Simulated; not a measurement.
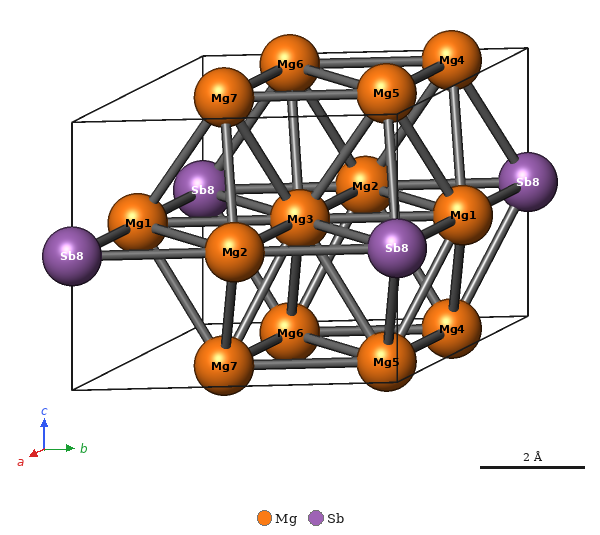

Figure 1. The input geometry (ball-and-stick view of the cell of the calculation, seen slightly off an axis; atoms are numbered from 1 in the order of the input). An atom can appear more than once, as a periodic image. Near neighbours in the periodic cell (some may lie outside the picture): Mg has 10 Mg at 3.15 to 3.23 Å and 2 Sb at 3.16 to 3.23 Å; Mg has 12 Mg at 3.16 to 3.22 Å; Sb has 12 Mg at 3.16 to 3.23 Å.

**Single-point calculation, with input and output: Mg₇Sb**

- system: Mg₇Sb (P-6m2, 8 atoms in the cell)
- method: DFT PBEsol, scalar-relativistic, plane waves, PAW, no spin polarisation

The structure derives from a Materials Project entry. Figures and captions count atoms from 1; the log counts them from 0 in places.

## Output
```
Engine: dft, aarch64-unknown-linux-gnu
Pseudopotentials: kind: paw
Pseudopotential: Mg, paw, valence charge 10, recommended cutoff 420 eV (normal), Mg.paw
Pseudopotential: Sb, paw, valence charge 15, recommended cutoff 420 eV (normal), Sb.paw
Functional definition: PBEsol
  exchange = pbesol_x
  correlation = pbesol_c
Crystal: 8 atoms, lattice volume = 184.504 Å³
Basis set: ecut = 420 eV, 3605 PW (Γ), exchange–correlation on 90×90×72 points (8 copies of the dense FFT grid, shifted against one another)
Bands: 51, of which v1, the nominal top of the filled ones, is band 43 counted from 1 (42 counted from 0)
Symmetry: 12 space group operations
Space group: P-6m2 (ITA 187), of the structure as read, at distance tolerance 5.7e-5 Å
k-points: 28 of 216 (time reversal used)
Non-local potential: Mg, projectors of the file, l = 0: 3, l = 1: 2, l = 2: 1
Non-local potential: Sb, projectors of the file, l = 0: 2, l = 1: 2, l = 2: 2, l = 3: 2
PAW form: soft (Blöchl's): semilocal exchange-correlation on the pseudo side does not see the compensation charge
PAW frozen core: Mg, regenerated for the run's functional, and the local potential with it (the file was generated under x = pbe(κ = 0.804, μ = 0.2195149727645171), c = pbe(β = 0.06672455060314922))
PAW frozen core: Sb, regenerated for the run's functional, and the local potential with it (the file was generated under x = pbe(κ = 0.804, μ = 0.2195149727645171), c = pbe(β = 0.06672455060314922))
PAW one-centre angular grid: Mg, 110 points (default); XC on 64 Gauss nodes
PAW one-centre angular grid: Sb, 590 points (default); XC on 64 Gauss nodes
Initial density: superposition of atomic densities (neutral atoms: chi_scale 0, normalization atom), corrected by the library's trained network
Initial wavefunctions: pseudopotential atomic-orbital guess
Functional: x = pbesol(κ = 0.804, μ = 0.12345679012345678), c = pbesol(β = 0.046)
SCF iter   1: F=—  HF=-19793.064949 eV  |F-HF|=—  |Δ(HF+E_count)|=         —  Δρ=3.00e-3  dr2=3.17e-2  ethr=1.77e-3  ⟨swp⟩=11.0  Hψ=7142  notcnv=0  defer=4
preconditioner: auto → Kerker (q_TF=auto, 2.398 Å⁻¹)  [metal: Δε(μ)=0.045 eV  Ē_g=5.764 eV  σ=0.050 eV  W_gap=0.47  n_scr=46 (ndim 8)  ℏωp=11.9 eV  f_vac=0.000  D(μ)=3.44/eV (n_scr^D=20)]
SCF iter   2: F=—  HF=-19793.057654 eV  |F-HF|=—  |Δ(HF+E_count)|=   7.29e-3  Δρ=1.53e-3  dr2=1.27e-2  ethr=3.72e-5  ⟨swp⟩=1.8  Hψ=1724  notcnv=0  defer=13
SCF iter   3: F=—  HF=-19793.054598 eV  |F-HF|=—  |Δ(HF+E_count)|=   3.06e-3  Δρ=3.68e-4  dr2=8.58e-4  ethr=1.49e-5  ⟨swp⟩=2.0  Hψ=1556  notcnv=0  defer=13
SCF iter   4: F=—  HF=-19793.054399 eV  |F-HF|=—  |Δ(HF+E_count)|=   1.99e-4  Δρ=1.25e-4  dr2=4.43e-5  ethr=1.01e-6  ⟨swp⟩=2.0  Hψ=1618  notcnv=0  defer=13
SCF iter   5: F=—  HF=-19793.054470 eV  |F-HF|=—  |Δ(HF+E_count)|=   7.17e-5  Δρ=1.26e-5  dr2=3.95e-7  ethr=5.21e-8  ⟨swp⟩=2.0  Hψ=1739  notcnv=0  defer=13
SCF iter   6: F=-19793.054470 eV  HF=-19793.054470 eV  |F-HF|=6.63e-8  |Δ(HF+E_count)|=   2.36e-7  Δρ=6.63e-6  dr2=8.64e-8  ethr=1.18e-10  ⟨swp⟩=10.8  Hψ=6114  notcnv=0
SCF 1 converged in 6 iterations: F = -19793.054470 eV  dr2 = 8.64e-8
  greatest PAW one-centre occupation: 1.000 electrons in one spin orbital (limit 2), on the Mg atom at site 6 (counted from 0), in its partial waves of l = 0
```

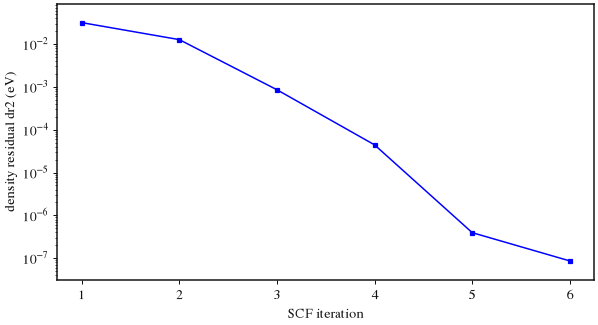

Figure 2. Convergence of the self-consistent field: density residual dr2 against the SCF iteration. The residual falls at every step.

```
SCF converged after 6 iterations
Free energy (F): -19793.054470 eV
Harris-Foulkes:  -19793.054470 eV  (|F-HF|=6.63e-8)
Internal energy: -19793.050581 eV  (E = F + TS)
E sigma→0 (E₀):  -19793.052526 eV
Entropy (-TS):   -0.003889 eV (-0.486 meV/atom)
Fermi energy:    6.648718 eV
--- Per-component energies (eV) ---
  E_band       = -2643.583867
  E_kinetic    = 732.834070
  E_local      = -12813.467859  (includes V_loc(G=0)·N_el)
  E_nonlocal   = 1039.106250
  E_hartree    = 4718.011731
  E_xc         = -335.160154
  E_vxc        = -352.953700  (∫ρ·V_xc dr)
  E_paw        = -6469.983480  (= ΣΔE_a)
  E_vpaw       = -685.133738  (= ΣTr[D̂ρ^β])
  E_aug_tail   = -0.000019  (compensation charges beyond the density's cutoff)
  E_ewald      = -6665.135013
  E_core_change = 0.743893  (= ΣΔE_core)
  E_smearing   = -0.003889  (= −TS)
  E_closure    = 0.000000  (closes the sum)
  Σ components = -19793.054470   (vs F -19793.054470, Δ=0.00e0)
--- Forces (eV/Å), atoms counted from 1 ---
  atom   1  Mg    -0.00000000     0.02254068     0.00000000
  atom   2  Mg    -0.01952080    -0.01127034     0.00000000
  atom   3  Mg     0.01952080    -0.01127034     0.00000000
  atom   4  Mg     0.01274475    -0.00735818     0.00000000
  atom   5  Mg    -0.01274475    -0.00735818     0.00000000
  atom   6  Mg    -0.00000000     0.01471637     0.00000000
  atom   7  Mg    -0.00000000     0.00000000     0.00000000
  atom   8  Sb     0.00000000     0.00000000     0.00000000
  max |Σ_I F_I| component: 8.33e-17 eV/Å
--- Stress (GPa, compression-positive) ---
       -0.861316       0.000000       0.000000
        0.000000      -0.861316       0.000000
        0.000000       0.000000      -0.954928
  P = ⅓ Tr σ = -0.8925 GPa (-8.925 kbar)
--- Band table (eV; the first three rows and the last of 28) ---
  k-point 0: bands = ["-69.1603", "-69.1586", "-69.1586", "-69.1524", "-69.1508", "-69.1508", "-68.8652", "-36.1176", "-36.1176", "-36.1134", "-36.1081", "-36.1078", "-36.1058", "-36.1058", "-36.1026", "-36.0962", "-36.0962", "-36.0939", "-36.0937", "-36.0937", "-36.0810", "-36.0810", "-36.0805", "-36.0805", "-36.0787", "-35.8086", "-35.8050", "-35.8050", "-22.1536", "-22.1473", "-22.1473", "-22.1410", "-22.1410", "-3.2878", "1.3670", "3.0220", "3.0220", "3.5419", "4.5394", "4.5394", "4.5598", "4.8138", "7.1539", "8.0937", "8.5198", "8.5198", "9.0712", "9.0712", "9.3996", "9.3996", "9.4733"]
  k-point 1: bands = ["-69.1603", "-69.1586", "-69.1586", "-69.1524", "-69.1508", "-69.1508", "-68.8652", "-36.1181", "-36.1181", "-36.1125", "-36.1081", "-36.1077", "-36.1051", "-36.1051", "-36.1026", "-36.0978", "-36.0978", "-36.0949", "-36.0923", "-36.0923", "-36.0810", "-36.0810", "-36.0804", "-36.0804", "-36.0788", "-35.8087", "-35.8050", "-35.8050", "-22.1535", "-22.1473", "-22.1473", "-22.1410", "-22.1410", "-3.2280", "1.2473", "2.9842", "3.1156", "3.1156", "4.6773", "4.6773", "4.6939", "5.7271", "6.3117", "7.4532", "7.4532", "8.0408", "8.0408", "8.0769", "9.5496", "10.5964", "10.5964"]
  k-point 2: bands = ["-69.1602", "-69.1586", "-69.1586", "-69.1524", "-69.1508", "-69.1508", "-68.8652", "-36.1191", "-36.1191", "-36.1105", "-36.1080", "-36.1076", "-36.1040", "-36.1040", "-36.1022", "-36.0994", "-36.0994", "-36.0974", "-36.0909", "-36.0909", "-36.0810", "-36.0810", "-36.0804", "-36.0804", "-36.0790", "-35.8087", "-35.8050", "-35.8050", "-22.1534", "-22.1474", "-22.1474", "-22.1410", "-22.1410", "-3.0957", "0.8597", "2.8168", "3.3413", "3.3413", "4.8606", "5.0795", "5.0795", "5.1358", "6.4454", "6.4454", "6.8558", "6.8558", "6.8719", "7.9930", "11.4290", "12.0301", "12.0301"]
  k-point 27: bands = ["-69.1594", "-69.1594", "-69.1586", "-69.1517", "-69.1516", "-69.1508", "-68.8652", "-36.1185", "-36.1149", "-36.1126", "-36.1043", "-36.1038", "-36.1038", "-36.1032", "-36.1011", "-36.0993", "-36.0955", "-36.0954", "-36.0927", "-36.0907", "-36.0861", "-36.0854", "-36.0827", "-36.0820", "-36.0816", "-35.8087", "-35.8053", "-35.8053", "-22.1532", "-22.1474", "-22.1474", "-22.1409", "-22.1409", "-2.8683", "1.7131", "1.9329", "1.9618", "2.6262", "2.6594", "5.6070", "5.9025", "6.3817", "6.5284", "7.2529", "8.1618", "9.9511", "9.9662", "10.0252", "11.0262", "11.5574", "11.5683"]
--- Bader charges: 8 sites ---
  site symbol  charge [e]  shift [e] shared [e]
     0     Mg      0.5415     0.0000     0.5076
     1     Mg      0.5415     0.0000     0.5076
     2     Mg      0.5415     0.0000     0.5076
     3     Mg      0.3504     0.0000     0.3504
     4     Mg      0.3504     0.0000     0.3504
     5     Mg      0.3504     0.0000     0.3504
     6     Mg     -0.0490     0.0000    -0.1017
     7     Sb     -2.4693     0.0000    -2.4722
  maxima off the nuclei: 1, with 0.1574 electrons
  on the straight line to a nucleus their density falls by 5.3e-4 of itself; PAW files or a low cutoff
  can make one that falls by little (a run on other files and one at a higher cutoff tell): if they did, read the shared
  charge, to which what the maxima have on the atom's side is counted
  estimated error of the sums over rays = 6.4e-4 e
```

The run was set up as follows.

## Input
```yaml
crystal:
  lattice:
    - [6.3283308953, 0.0, 0.0]
    - [-3.1641654477, 5.4804953189, 0.0]
    - [0.0, 0.0, 5.319831]
  atoms:
    - { symbol: Mg, position: [0.500485, 0.00097, 0.5] }
    - { symbol: Mg, position: [0.99903, 0.499515, 0.5] }
    - { symbol: Mg, position: [0.500485, 0.499515, 0.5] }
    - { symbol: Mg, position: [0.16737, 0.83263, 0.0] }
    - { symbol: Mg, position: [0.66526, 0.83263, 0.0] }
    - { symbol: Mg, position: [0.16737, 0.33474, 0.0] }
    - { symbol: Mg, position: [0.66666667, 0.33333333, 0.0] }
    - { symbol: Sb, position: [0.0, 0.0, 0.5] }
basis:
  ecutwfc: 420
  fft_grid_basis: typed
kpoints:
  mp_grid: { grid: [6, 6, 6] }
hamiltonian:
  xc: pbesol
  pseudopotentials: { kind: paw }
scf:
  occupations: { method: gaussian, width: 0.05 }
output:
  forces: true
  stress: true
  eigenvalues: true
  bader: true
  write_density: true
  volumetric_format: npy
```

Run as:
```bash
dft run input.yaml --threads 2 --pin off --max-ram 4096MiB --backend cpu --events-out ev --progress --plain --runs-dir out
```

## Summary

```tsv
quantity	value
outcome	converged
space group (tolerance 0.01 Å)	P-6m2 (187)
electrons treated	85
free energy	−19793.0545 eV
Fermi energy	6.649 eV
gap on the k-point mesh	none (metallic)
pressure	−0.89 GPa
largest force (length of the vector)	0.023 eV/Å
hardware	2 threads of Arm Neoverse N1, 98 GiB of memory available, shared host
wall time	78 s (CPU time 2.6 min)
peak memory	0.49 GiB
```
